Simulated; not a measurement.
**V_O-Si_P (0) in a 72-atom cell of AlPO4 (P3_121)**

How does the lattice of AlPO4 (P3_121) respond to V_O-Si_P at charge 0, and which states lie at the filling edge? The model is a cell of 72 host atoms with 1 site emptied and Si put on another atom's site.

Main program and level: unnamed code; plane-wave PAW DFT, PBEsol; relaxation and single points of a defect supercell.

**1. The starting structure**

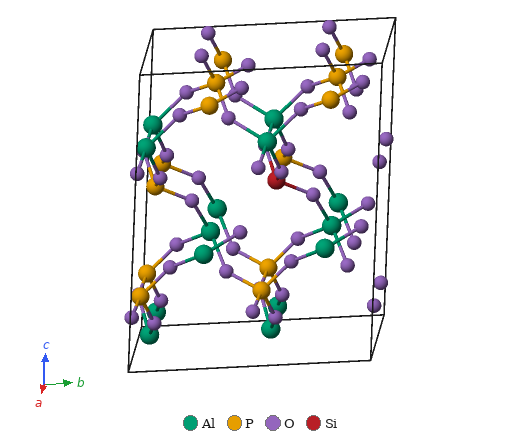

The cell as given, slightly off an axis (aluminium teal, phosphorus orange, oxygen purple, silicon red). Bonds to atoms that aren't drawn are left out. Some periodic images of atoms are drawn too.

The cell holds 71 atoms: 12 Al, 11 P, 47 O and 1 Si. Its edges and angles: a = 9.958 Å, b = 9.958 Å, c = 11.022 Å, α = 90.0°, β = 90.0°, γ = 120.0°. It derives from AlPO4 (space group P3_121). Nearest the centre at fractional (0.738, 0.707, 0.449): Si60 at 0.76 Å, O62 at 1.92 Å, O71 at 1.93 Å, O64 at 1.94 Å, Al55 at 2.40 Å, O44 at 3.15 Å, Al37 at 3.20 Å, O65 at 3.41 Å.

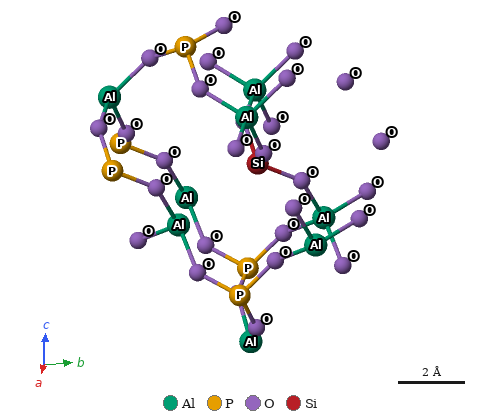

The atoms within 5 Å of the centre. Bonds to atoms that aren't drawn are left out.

As a file:

```xyz
71
Lattice="9.9577 0.0000 0.0000 -4.9788 8.6236 0.0000 0.0000 0.0000 11.0222" Properties=species:S:1:pos:R:3 pbc="T T T"
Al    2.3260    0.0000    3.6741
Al   -1.1630    2.0144    7.3481
Al    1.3264    2.2975    0.0000
P     2.3267    0.0000    9.1851
P    -1.1634    2.0150    1.8370
P     1.3261    2.2968    5.5111
O     0.2493    1.7871    1.2808
O     0.8171    3.6341    4.9548
O    -1.0664    3.2024    8.6289
O     2.7387    2.5247    6.0673
O     3.3066    0.6777    2.3933
O     1.4230    1.1094    9.7414
O     1.3434    1.2550    4.3815
O     3.2202    0.5360    8.0555
O     2.9046    2.5208    0.7074
O    -1.1460    3.0568    2.9666
O     0.7308    3.7758   10.3148
O     0.4151    1.7910    6.6407
Al   -0.1634    4.3118    3.6741
Al   -3.6524    6.3262    7.3481
Al   -1.1630    6.6093    0.0000
P    -0.1627    4.3118    9.1851
P    -3.6528    6.3268    1.8370
P    -1.1634    6.6086    5.5111
O    -2.2402    6.0989    1.2808
O    -1.6723    7.9459    4.9548
O    -3.5558    7.5142    8.6289
O     0.2493    6.8365    6.0673
O     0.8171    4.9895    2.3933
O    -1.0664    5.4212    9.7414
O    -1.1460    5.5668    4.3815
O     0.7308    4.8478    8.0555
O     0.4151    6.8326    0.7074
O    -3.6354    7.3686    2.9666
O    -1.7586    8.0877   10.3148
O    -2.0743    6.1028    6.6407
Al    7.3048    0.0000    3.6741
Al    3.8159    2.0144    7.3481
Al    6.3053    2.2975    0.0000
P     7.3056    0.0000    9.1851
P     3.8155    2.0150    1.8370
P     6.3049    2.2968    5.5111
O     5.2281    1.7871    1.2808
O     5.7960    3.6341    4.9548
O     3.9124    3.2024    8.6289
O     7.7175    2.5247    6.0673
O     8.2854    0.6777    2.3933
O     6.4019    1.1094    9.7414
O     6.3223    1.2550    4.3815
O     8.1991    0.5360    8.0555
O     7.8834    2.5208    0.7074
O     3.8329    3.0568    2.9666
O     5.7097    3.7758   10.3148
O     5.3940    1.7910    6.6407
Al    4.8154    4.3118    3.6741
Al    1.3264    6.3262    7.3481
Al    3.8159    6.6093    0.0000
P     4.8161    4.3118    9.1851
P     1.3261    6.3268    1.8370
Si    3.8155    6.6086    5.5111
O     2.7387    6.0989    1.2808
O     3.3066    7.9459    4.9548
O     1.4230    7.5142    8.6289
O     5.2281    6.8365    6.0673
O     5.7960    4.9895    2.3933
O     3.9124    5.4212    9.7414
O     5.7097    4.8478    8.0555
O     5.3940    6.8326    0.7074
O     1.3434    7.3686    2.9666
O     3.2202    8.0877   10.3148
O     2.9046    6.1028    6.6407
```

Screening for the image-charge correction: ε∞ = (2.41, 2.41, 2.45), ε0 = 4.71, computed on the host (DFPT, PBEsol).

The cell's shortest repeat is 10.0 Å.

Spin is on, and the cell's moment is fixed at 1 μB.

**2. Relaxation, PBEsol**

Each atom starts 0.03 Å or so off its site in a random direction. Forces are taken at the zone centre alone. The electron count is odd, so at least one spin is unpaired; this run locks the moment at 1 μB.

Contents of q0_M1.relax/input.yaml:

```yaml
crystal:
  lattice:
    - [4.9788425, 3.0e-08, 0.0]
    - [-2.48942127, 4.31180407, 0.0]
    - [0.0, 0.0, 11.02217138]
  atoms:
    - { symbol: Al, position: [0.46717172, 0.0, 0.33333333] }
    - { symbol: Al, position: [0.0, 0.46717172, 0.66666667] }
    - { symbol: Al, position: [0.53282828, 0.53282828, 0.0] }
    - { symbol: P, position: [0.46732054, 0.0, 0.83333333] }
    - { symbol: P, position: [0.0, 0.46732054, 0.16666667] }
    - { symbol: P, position: [0.53267946, 0.53267946, 0.5] }
    - { symbol: O, position: [0.25729461, 0.41445916, 0.11620082] }
    - { symbol: O, position: [0.58554084, 0.84283545, 0.44953416] }
    - { symbol: O, position: [0.15716455, 0.74270539, 0.78286749] }
    - { symbol: O, position: [0.84283545, 0.58554084, 0.55046584] }
    - { symbol: O, position: [0.74270539, 0.15716455, 0.21713251] }
    - { symbol: O, position: [0.41445916, 0.25729461, 0.88379918] }
    - { symbol: O, position: [0.41536403, 0.29106463, 0.3975139] }
    - { symbol: O, position: [0.70893537, 0.1242994, 0.73084723] }
    - { symbol: O, position: [0.8757006, 0.58463597, 0.06418057] }
    - { symbol: O, position: [0.1242994, 0.70893537, 0.26915277] }
    - { symbol: O, position: [0.58463597, 0.8757006, 0.93581943] }
    - { symbol: O, position: [0.29106463, 0.41536403, 0.6024861] }
  supercell: [2, 2, 1]
  defects: [{ vacancy: 66 }, { substitution: { at: 59, symbol: Si } }]
basis:
  ecutwfc: 420
  xc_grid: 2
hamiltonian:
  xc: pbesol
kpoints:
  mp_grid: { grid: [1, 1, 1] }
magnetization:
  spin_polarized: true
  initial_magnetization: 1
  spin_locking: { lock_magnetization: hard }
scf:
  occupations: { method: fixed }
  max_iter: 100
output:
  forces: true
  charged_corrections:
    epsilon: [2.41, 2.41, 2.45]
    static_epsilon: 4.71
    defect_position: [0.737653, 0.706985, 0.448648]
relax:
  f_tol: 0.02
  max_steps: 80
  random_displacement: { amplitude: 0.03, seed: 9139 }
checkpoint:
  write: "../q0_M1.relax.run"
  compress: false
  write_wavefunctions: true
  write_every: 100000
```

Started as:

```console
> dft run input.yaml --threads 4 --pin off --max-ram 6594MiB --backend cpu --events-out ev --progress --plain --runs-dir out
```

Numbers of over 12 decimals in the logs are rounded to 6 here.

The log of the run:

```text
[... repeated set-up lines and file paths are left out, and long positions are rounded to six places ...]
Engine: dft, aarch64-unknown-linux-gnu
Pseudopotentials: kind: paw
Pseudopotential: Al, paw, valence charge 3, recommended cutoff 420 eV (normal), Al.paw
Pseudopotential: P, paw, valence charge 5, recommended cutoff 420 eV (normal), P.paw
Pseudopotential: O, paw, valence charge 6, recommended cutoff 420 eV (normal), O.paw
Pseudopotential: Si, paw, valence charge 4, recommended cutoff 420 eV (normal), Si.paw
Functional definition: PBEsol
  exchange = pbesol_x
  correlation = pbesol_c
Crystal: 71 atoms, lattice volume = 946.487 Å³
Basis set: ecut = 420 eV, 18493 PW (Γ), exchange–correlation on 144×144×150 points (8 copies of the dense FFT grid, shifted against one another)
Bands: 260, of which v1, the nominal top of the filled ones, is band 189 counted from 1 (188 counted from 0)
Symmetry: 1 space group operations
k-points: 1
Non-local potential: Al, projectors of the file, l = 0: 2, l = 1: 2, l = 2: 1
Non-local potential: P, projectors of the file, l = 0: 2, l = 1: 2, l = 2: 2
Non-local potential: O, projectors of the file, l = 0: 2, l = 1: 2, l = 2: 1
Non-local potential: Si, projectors of the file, l = 0: 2, l = 1: 2, l = 2: 2
PAW form: soft (Blöchl's): semilocal exchange-correlation on the pseudo side does not see the compensation charge
PAW frozen core: Al, regenerated for the run's functional, and the local potential with it (the file was generated under x = pbe(κ = 0.804, μ = 0.219515), c = pbe(β = 0.066725))
PAW frozen core: P, regenerated for the run's functional, and the local potential with it (the file was generated under x = pbe(κ = 0.804, μ = 0.219515), c = pbe(β = 0.066725))
PAW frozen core: O, regenerated for the run's functional, and the local potential with it (the file was generated under x = pbe(κ = 0.804, μ = 0.219515), c = pbe(β = 0.066725))
PAW frozen core: Si, regenerated for the run's functional, and the local potential with it (the file was generated under x = pbe(κ = 0.804, μ = 0.219515), c = pbe(β = 0.066725))
PAW one-centre angular grid: Al, 110 points (default); XC on 64 Gauss nodes
PAW one-centre angular grid: P, 110 points (default); XC on 64 Gauss nodes
PAW one-centre angular grid: O, 110 points (default); XC on 64 Gauss nodes
PAW one-centre angular grid: Si, 110 points (default); XC on 64 Gauss nodes
Initial density: superposition of atomic densities (chi_scale 0.1, normalization cell, long waves kept (reshape's long-wave potential 0.18 eV rms))
Starting moments: Σ|m| = 1 μB on 71 of 71 sites
Initial wavefunctions: pseudopotential atomic-orbital guess
Functional: x = pbesol(κ = 0.804, μ = 0.123457), c = pbesol(β = 0.046)
SCF iter   1: F=—  HF=-41517.750146 eV  |F-HF|=—  |Δ(HF+E_count)|=         —  Δρ=6.00e-2 (↑5.90e-2 ↓6.00e-2)  dr2=1.24e2  dr2_m=1.39e-1  M=1.000 μB ∫|m|=1.038 μB  β_m=0.30  ethr=3.10e-3  ⟨swp⟩=5.0  Hψ=1814  notcnv=0  defer=138
preconditioner: auto → Resta (q_TF=auto, 2.340 Å⁻¹)  ε∞=2.8  [insulator: Δε(μ)=3.034 eV  Ē_g=17.702 eV  n_scr=212 (ndim 8)  ℏωp=23.4 eV  f_vac=0.012  ε∞_Penn≈2.8]
spin=Collinear: Resta preconditioning applied to the charge; magnetization (m = ρ↑ − ρ↓) channel mixes plain (no charge-response kernel on spin).
SCF iter   2: F=—  HF=-41487.838682 eV  |F-HF|=—  |Δ(HF+E_count)|=    2.99e1  Δρ=2.77e-2 (↑2.71e-2 ↓2.77e-2)  dr2=2.57e1  dr2_m=6.55e-2  M=1.000 μB ∫|m|=1.030 μB  β_m=0.41  ethr=3.10e-3  ⟨swp⟩=3.5  Hψ=932  notcnv=0  defer=139
SCF iter   3: F=—  HF=-41481.741620 eV  |F-HF|=—  |Δ(HF+E_count)|=    6.10e0  Δρ=1.24e-2 (↑1.23e-2 ↓1.24e-2)  dr2=2.68e0  dr2_m=1.31e-2  M=1.000 μB ∫|m|=1.058 μB  β_m=0.68  ethr=3.10e-3  ⟨swp⟩=3.5  Hψ=801  notcnv=0  defer=139
SCF iter   4: F=—  HF=-41481.630066 eV  |F-HF|=—  |Δ(HF+E_count)|=   1.12e-1  Δρ=1.13e-3 (↑1.13e-3 ↓1.09e-3)  dr2=5.25e-2  dr2_m=2.27e-4  M=1.000 μB ∫|m|=1.039 μB  β_m=0.79  ethr=7.12e-4  ⟨swp⟩=4.0  Hψ=875  notcnv=0  defer=139
SCF iter   5: F=—  HF=-41481.671208 eV  |F-HF|=—  |Δ(HF+E_count)|=   4.11e-2  Δρ=7.16e-4 (↑6.75e-4 ↓7.16e-4)  dr2=1.42e-2  dr2_m=5.38e-5  M=1.000 μB ∫|m|=1.033 μB  β_m=0.77  ethr=1.39e-5  ⟨swp⟩=4.0  Hψ=776  notcnv=0  defer=139
SCF iter   6: F=—  HF=-41481.676109 eV  |F-HF|=—  |Δ(HF+E_count)|=   4.90e-3  Δρ=3.50e-4 (↑3.48e-4 ↓3.50e-4)  dr2=3.54e-3  dr2_m=3.38e-6  M=1.000 μB ∫|m|=1.032 μB  β_m=0.72  ethr=3.77e-6  ⟨swp⟩=3.0  Hψ=770  notcnv=0  defer=139
SCF iter   7: F=—  HF=-41481.676795 eV  |F-HF|=—  |Δ(HF+E_count)|=   6.85e-4  Δρ=1.11e-4 (↑1.11e-4 ↓1.09e-4)  dr2=3.90e-4  dr2_m=3.03e-7  M=1.000 μB ∫|m|=1.032 μB  β_m=0.80  ethr=9.39e-7  ⟨swp⟩=3.0  Hψ=830  notcnv=0  defer=139
SCF iter   8: F=—  HF=-41481.677241 eV  |F-HF|=—  |Δ(HF+E_count)|=   4.46e-4  Δρ=5.50e-5 (↑5.09e-5 ↓5.50e-5)  dr2=8.61e-5  dr2_m=1.76e-7  M=1.000 μB ∫|m|=1.032 μB  β_m=0.67  ethr=1.03e-7  ⟨swp⟩=2.5  Hψ=761  notcnv=0  defer=139
SCF iter   9: F=-41481.677273 eV  HF=-41481.677267 eV  |F-HF|=5.41e-6  |Δ(HF+E_count)|=   2.64e-5  Δρ=9.13e-6 (↑9.13e-6 ↓8.61e-6)  dr2=2.62e-6  dr2_m=2.89e-8  M=1.000 μB ∫|m|=1.031 μB  ethr=2.65e-9  ⟨swp⟩=3.5  Hψ=1799  notcnv=0
SCF 1 converged in 9 iterations: F = -41481.677273 eV  dr2 = 2.62e-6
  greatest PAW one-centre occupation: 0.869 electrons in one spin orbital (limit 2), on the O atom at site 61 (counted from 0), in its partial waves of l = 0
relax step   1: F+E_penalty+E_count = -41481.67727284 eV  Δ(F+E_penalty+E_count) = +0.000e0 eV  max|allowed force component| = 3.849e0 eV/Å  Δτ_max = 0.0000 Å  (9 SCF iters, dr2 threshold 1.00e-5 eV, accepted)
[... the SCF cycles and remarks between the steps are left out from here to the last step ...]
relax step   2: F+E_penalty+E_count = -41482.80938634 eV  Δ(F+E_penalty+E_count) = -1.132e0 eV  max|allowed force component| = 2.135e0 eV/Å  Δτ_max = 0.0829 Å  (6 SCF iters, dr2 threshold 1.00e-4 eV, accepted)
relax step   3: F+E_penalty+E_count = -41483.55515630 eV  Δ(F+E_penalty+E_count) = -7.458e-1 eV  max|allowed force component| = 5.749e-1 eV/Å  Δτ_max = 0.2000 Å  (6 SCF iters, dr2 threshold 1.00e-4 eV, accepted)
relax step   4: F+E_penalty+E_count = -41483.49020845 eV  Δ(F+E_penalty+E_count) = +6.495e-2 eV  max|allowed force component| = 1.995e0 eV/Å  Δτ_max = 0.1709 Å  (8 SCF iters, dr2 threshold 2.40e-5 eV, rejected (line search))
relax step   5: F+E_penalty+E_count = -41483.62336946 eV  Δ(F+E_penalty+E_count) = -6.821e-2 eV  max|allowed force component| = 1.282e-1 eV/Å  Δτ_max = 0.0854 Å  (10 SCF iters, accepted)
relax step   6: F+E_penalty+E_count = -41483.63388067 eV  Δ(F+E_penalty+E_count) = -1.051e-2 eV  max|allowed force component| = 9.405e-2 eV/Å  Δτ_max = 0.1000 Å  (8 SCF iters, dr2 threshold 1.03e-6 eV, accepted)
relax step   7: F+E_penalty+E_count = -41483.63536854 eV  Δ(F+E_penalty+E_count) = -1.488e-3 eV  max|allowed force component| = 5.340e-2 eV/Å  Δτ_max = 0.0254 Å  (7 SCF iters, dr2 threshold 5.53e-7 eV, accepted)
relax step   8: F+E_penalty+E_count = -41483.63614373 eV  Δ(F+E_penalty+E_count) = -7.752e-4 eV  max|allowed force component| = 2.468e-2 eV/Å  Δτ_max = 0.0103 Å  (5 SCF iters, dr2 threshold 9.19e-7 eV, accepted)
SCF iter   1: F=—  HF=-41483.637932 eV  |F-HF|=—  |Δ(HF+E_count)|=         —  Δρ=3.28e-4 (↑3.22e-4 ↓3.28e-4)  dr2=2.27e-3  dr2_m=1.62e-5  M=1.000 μB ∫|m|=1.032 μB  β_m=0.30  ethr=6.52e-6  ⟨swp⟩=5.5  Hψ=1039  notcnv=0  defer=139
SCF iter   2: F=—  HF=-41483.637571 eV  |F-HF|=—  |Δ(HF+E_count)|=   3.61e-4  Δρ=2.36e-4 (↑2.32e-4 ↓2.36e-4)  dr2=1.21e-3  dr2_m=8.69e-6  M=1.000 μB ∫|m|=1.032 μB  β_m=0.65  ethr=6.02e-7  ⟨swp⟩=1.5  Hψ=537  notcnv=0  defer=139
SCF iter   3: F=—  HF=-41483.637203 eV  |F-HF|=—  |Δ(HF+E_count)|=   3.69e-4  Δρ=4.67e-5 (↑4.65e-5 ↓4.67e-5)  dr2=5.02e-5  dr2_m=5.14e-8  M=1.000 μB ∫|m|=1.032 μB  β_m=0.58  ethr=3.20e-7  ⟨swp⟩=2.0  Hψ=747  notcnv=0  defer=139
SCF iter   4: F=—  HF=-41483.636537 eV  |F-HF|=—  |Δ(HF+E_count)|=   6.65e-4  Δρ=1.73e-5 (↑1.73e-5 ↓1.73e-5)  dr2=5.74e-6  dr2_m=2.66e-8  M=1.000 μB ∫|m|=1.032 μB  β_m=0.79  ethr=1.33e-8  ⟨swp⟩=2.5  Hψ=770  notcnv=0  defer=139
SCF iter   5: F=—  HF=-41483.636539 eV  |F-HF|=—  |Δ(HF+E_count)|=   1.94e-6  Δρ=6.39e-6 (↑6.39e-6 ↓6.33e-6)  dr2=1.24e-6  dr2_m=9.49e-10  M=1.000 μB ∫|m|=1.032 μB  β_m=0.70  ethr=1.52e-9  ⟨swp⟩=2.5  Hψ=769  notcnv=0  defer=139
SCF iter   6: F=—  HF=-41483.636539 eV  |F-HF|=—  |Δ(HF+E_count)|=   3.04e-7  Δρ=2.04e-6 (↑2.04e-6 ↓2.03e-6)  dr2=1.29e-7  dr2_m=1.85e-10  M=1.000 μB ∫|m|=1.032 μB  β_m=0.74  ethr=3.29e-10  ⟨swp⟩=2.0  Hψ=766  notcnv=0  defer=139
SCF iter   7: F=-41483.636539 eV  HF=-41483.636539 eV  |F-HF|=1.17e-8  |Δ(HF+E_count)|=   2.88e-8  Δρ=9.17e-7 (↑9.10e-7 ↓9.17e-7)  dr2=2.33e-8  dr2_m=6.94e-11  M=1.000 μB ∫|m|=1.032 μB  ethr=2.65e-11  ⟨swp⟩=4.5  Hψ=1472  notcnv=0
SCF 9 converged in 7 iterations: F = -41483.636539 eV  dr2 = 2.33e-8
relax step   9: F+E_penalty+E_count = -41483.63653912 eV  Δ(F+E_penalty+E_count) = -3.954e-4 eV  max|allowed force component| = 7.842e-3 eV/Å  Δτ_max = 0.0112 Å  (7 SCF iters, accepted)
NSCF: frozen V_eff on 1 k-points
the band table was solved once a step of the walk had ended and its energy, with any forces and stress, was formed, with the checks that follow a solve (2825 applications of the Hamiltonian). They found nothing against the state; [...]
SCF converged after 7 iterations
Stability checked in part: among states of this total moment the steps that led to this state did not find it unstable. No probe was made; neither looks for a lower state of another moment (fixed_total_moment; see scf.lower_state_search)
Magnetization: 1.0000 μB (189.0000 up, 188.0000 down)
Absolute magnetization: 1.0359 μB (∫|ρ↑−ρ↓|, with the PAW one-centre terms)
Spin contamination: 0.0016 ħ² per cell (⟨S²⟩ above its minimum at these occupations)
Per-site moments (μB) at R_I (Å): [(-5.0625107903983306e-6, 0.715686), (8.035953188505546e-5, 0.717916), (9.226822807711645e-6, 0.720185), [... 68 left out ...]
Free energy (F): -41483.636539 eV
Harris-Foulkes:  -41483.636539 eV  (|F-HF|=1.17e-8)
Internal energy: -41483.636539 eV  (E = F + TS)
E sigma→0 (E₀):  -41483.636539 eV
Fermi energy:    3.397666 (↑ 3.397666, ↓ 1.999837) eV
--- Per-component energies (eV) ---
  E_band       = -1855.249130
  E_kinetic    = 9558.975871
  E_local      = -24698.876433  (includes V_loc(G=0)·N_el)
  E_nonlocal   = 2757.406812
  E_hartree    = 8939.576774
  E_xc         = -4651.361706
  E_vxc        = -5493.697138  (∫ρ·V_xc dr)
  E_paw        = -19253.910946  (= ΣΔE_a)
  E_vpaw       = -1858.335625  (= ΣTr[D̂ρ^β])
  E_aug_tail   = 0.118886  (compensation charges beyond the density's cutoff)
  E_ewald      = -14137.992614
  E_core_change = 2.426817  (= ΣΔE_core)
  E_smearing   = -0.000000  (= −TS)
  E_closure    = -0.000000  (closes the sum)
  Σ components = -41483.636539   (vs F -41483.636539, Δ=0.00e0)
--- Forces (eV/Å), atoms counted from 1 ---
  atom   1  Al     0.00143557    -0.00306747    -0.00363180
  atom   2  Al    -0.00348755     0.00263626    -0.00254777
  [... 31 atoms left out ...]
  atom  34  O      0.00015344     0.00240621     0.00197580
  [... 2 atoms left out ...]
  atom  37  Al    -0.00360073     0.00149260    -0.00010520
  [... 6 atoms left out ...]
  atom  44  O      0.00055587     0.00429518     0.00152503
  [... 10 atoms left out ...]
  atom  55  Al    -0.00641493     0.00231459     0.00139730
  [... 4 atoms left out ...]
  atom  60  Si     0.00108082    -0.00221663    -0.00275972
  [... 1 atom left out ...]
  atom  62  O      0.00135118    -0.00100459     0.00194443
  [... 1 atom left out ...]
  atom  64  O     -0.00402404     0.00080560     0.00102785
  atom  65  O      0.00091428    -0.00342915     0.00319514
  [... 3 atoms left out ...]
  atom  69  O      0.00143478    -0.00019835    -0.00096210
  [... 1 atom left out ...]
  atom  71  O     -0.00034489    -0.00071132     0.00255302
  max |Σ_I F_I| component: 2.65e-5 eV/Å
--- Band table (eV) ---
  k-point 0 ↑: bands = ["-18.2794", "-18.1570", "-18.1019", "-18.0811", [... 252 left out ...] "13.2346", "13.2814", "13.3342", "13.3974"]
  k-point 0 ↓: bands = ["-18.2749", "-18.1491", "-18.0965", "-18.0779", [... 252 left out ...] "13.2538", "13.3092", "13.3664", "13.4202"]
--- Relaxed structure (9 steps of the walk, 8 accepted, 0 SCFs on fresh bases) ---
  F+E_penalty+E_count = -41483.63653912 eV   max|allowed force component| = 7.842e-3 eV/Å
  atoms:
    - { symbol: Al, position: [0.240774, 0.003722, 0.338242] }
    - { symbol: Al, position: [-7.196676522104595e-5, 0.232095, 0.668290] }
    [... 31 atoms left out ...]
    - { symbol: O, position: [0.072304, 0.867785, 0.265975] }
    [... 2 atoms left out ...]
    - { symbol: Al, position: [0.728454, -0.003813, 0.326225] }
    [... 6 atoms left out ...]
    - { symbol: O, position: [0.789930, 0.416910, 0.452066] }
    [... 10 atoms left out ...]
    - { symbol: Al, position: [0.735995, 0.504225, 0.341350] }
    [... 4 atoms left out ...]
    - { symbol: Si, position: [0.770519, 0.756528, 0.499635] }
    [... 1 atom left out ...]
    - { symbol: O, position: [0.784560, 0.895062, 0.419753] }
    [... 1 atom left out ...]
    - { symbol: O, position: [0.934178, 0.779613, 0.540945] }
    - { symbol: O, position: [0.872343, 0.593370, 0.227582] }
    [... 3 atoms left out ...]
    - { symbol: O, position: [0.551750, 0.863315, 0.259509] }
    [... 1 atom left out ...]
    - { symbol: O, position: [0.636982, 0.686152, 0.599710] }
```

Run time: 96 s. Hardware: 4 threads of Arm Neoverse V1, shared host; peak memory 1.7 GiB; 6.2 min of CPU time.

(Continued in part 2 of 2.)

[Logs are printed without paths, hosts, clocks, repeated set-up lines and the standing remarks that a program may print on its own settings, such as how far it seeks lower states.]

[Hosts, paths, dates, database ids (printed as entryN), source tags and the programs' standing remarks are cut or masked in the printed files.]

[A defect's name tells the site on which it was built; relaxed atoms can leave that site.]

[For some hosts the program warned that the k-mesh of the response run may be too coarse for force constants and the static dielectric constant; such warnings are not shown here.]
